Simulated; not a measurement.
# Formation energy of F_i in BaLiF₃

An F interstitial, placed in a void with 6 neighbours (F_i) in BaLiF₃ (Pm3̄m), in a supercell of 80 atoms. The energies are PBEsol results of an electronic-structure code. Formation energies are given with chemical potentials of the pure elements. For F this is the F-rich limit, where the defect costs the least; other conditions shift all charge states alike. Each straight piece belongs to one charge state, whose charge is the slope; dots mark the transition levels.

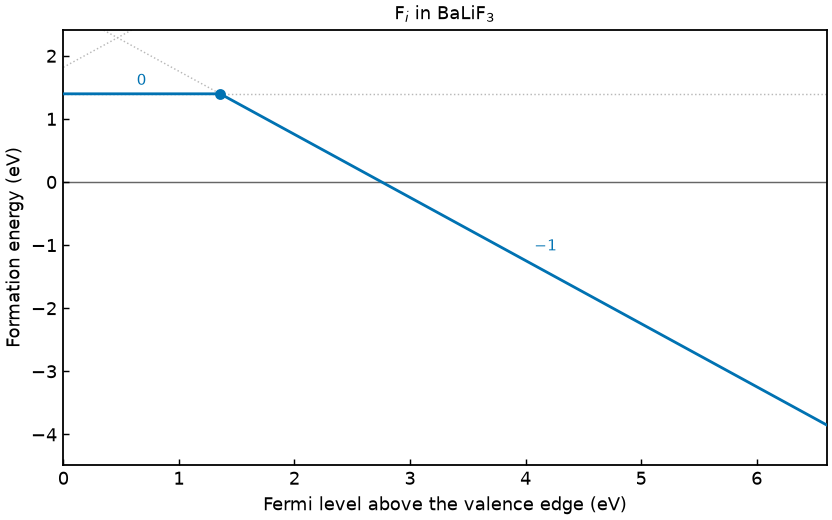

## Read from the plot

1. Which charge state is the lowest with the Fermi level 2.6 eV above the valence edge, and what does the defect cost there?
2. Where is the level ε(0/−1)?
3. Does it act as a donor or an acceptor when the Fermi level is in the middle of the gap?

## Answers

1. −1, at 0.16 eV.
2. 1.36 eV above the valence edge, which is 5.25 eV below the conduction edge.
3. As an acceptor: it is negatively charged.

Where a line runs below zero the crystal would take up the defect until the Fermi level has moved. Charge states from +1 to −1 were run. Only this site was run; in some charge states another one may be lower. Charged states carry corrections for the periodic images and the potential's zero, of up to 0.18 eV. The gap of 6.60 eV is that of PBEsol, which is as a rule too small; with a hybrid functional levels can move by an eV or more too. The host's structure is taken as given; whether BaLiF₃ has it at room conditions isn't tested.

Unless a measurement is named, the values are calculated.

Measured cost of this study's runs, whether or not they are used above, all on 4 threads of Arm Neoverse V1, shared host:

| run | level | formula | atoms | charge | k-mesh | cutoff | wall time |
| --- | --- | --- | --- | --- | --- | --- | --- |
| cell relaxation | PBEsol | BaLiF3 | 5 | 0 | 7×7×7 | 420 eV | 2.6 s |
| DFPT phonons | PBEsol | BaLiF3 | 5 | 0 | 6×6×6 | 420 eV | 25 s |
| relaxation of atoms | PBEsol | Ba16Li16F49 | 81 | -1 | 1×1×1 | 420 eV | 3.3 min |
| relaxation of atoms | PBEsol, spin-polarised | Ba16Li16F49 | 81 | 0 | 1×1×1 | 420 eV | 14 min |
| relaxation of atoms | PBEsol | Ba16Li16F49 | 81 | +1 | 1×1×1 | 420 eV | 6.2 min |
| SCF | PBEsol | BaLiF3 | 10 in the unit cell | 0 | 1×1×1 | 420 eV | 16 s |
| SCF, from a saved state | PBEsol | Ba16Li16F49 | 81 | -1 | 1×1×1 | 420 eV | 25 s |
| SCF and fields at the nuclei, from a saved state | PBEsol, spin-polarised | Ba16Li16F49 | 81 | 0 | 1×1×1 | 420 eV | 48 s |
| SCF, from a saved state | PBEsol | Ba16Li16F49 | 81 | +1 | 1×1×1 | 420 eV | 21 s |
| SCF | PBEsol | BaLiF3 | 80 | 0 | 1×1×1 | 420 eV | 16 s |
| place-levels (post-processing) | PBEsol | Ba16Li16F49 | 81 | 0 | – | – | 9.1 s |

Each time is that of one step. Some steps read the files of earlier runs, which need not all be listed here.
